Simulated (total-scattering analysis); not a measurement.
# Structure factor of liquid NaF

600 atoms of liquid NaF at 1000 K were simulated by classical molecular dynamics, Lennard-Jones and Coulomb ion parameters for SPC/E (Joung and Cheatham, J. Phys. Chem. B 112, 9020 (2008)), full charges. The density is 1.88 g/cm³. All curves are averages over 8.4 ps. How it was made: 600 atoms placed at random at 1.94 g/cm³, melted at 1800 K for 8 ps, cooled at 100 K/ps. Whether it lies above its melting point isn't tested.

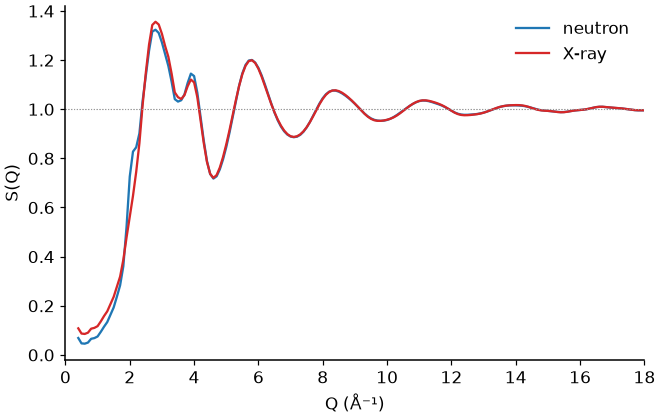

The X-ray curve is highest at Q = 2.81 Å⁻¹ (S ≈ 1.4), the neutron curve at 2.77 Å⁻¹ (S ≈ 1.3). The two differ because they weigh the pairs of atoms differently: Na–Na counts for 30 % with X-rays (at Q = 0, by the numbers of electrons) and 15 % with neutrons, F–F for 20 % and 37 %. A peak at 2.81 Å⁻¹, the first clear one of the X-ray curve, means a repeat length of 2π/2.81 = 2.24 Å. Beyond 6 Å⁻¹ the maxima of the X-ray curve follow one another every 2.76 Å⁻¹ or so. Such a ripple comes from one sharp distance of about 2π/2.76 = 2.3 Å: the nearest Na–F pairs, 2.36 Å apart.

| pair | share for X-rays at Q = 0 (%) | share for neutrons (%) |
| --- | --- | --- |
| Na–F | 49.5 | 47.6 |
| F–F | 20.2 | 37.1 |
| Na–Na | 30.2 | 15.3 |

Run time: 39 s on 1 thread of AMD EPYC 9R45 (Zen 5), shared host (LAMMPS, dynamics of 29102 steps in all, NaF, 600 atoms).
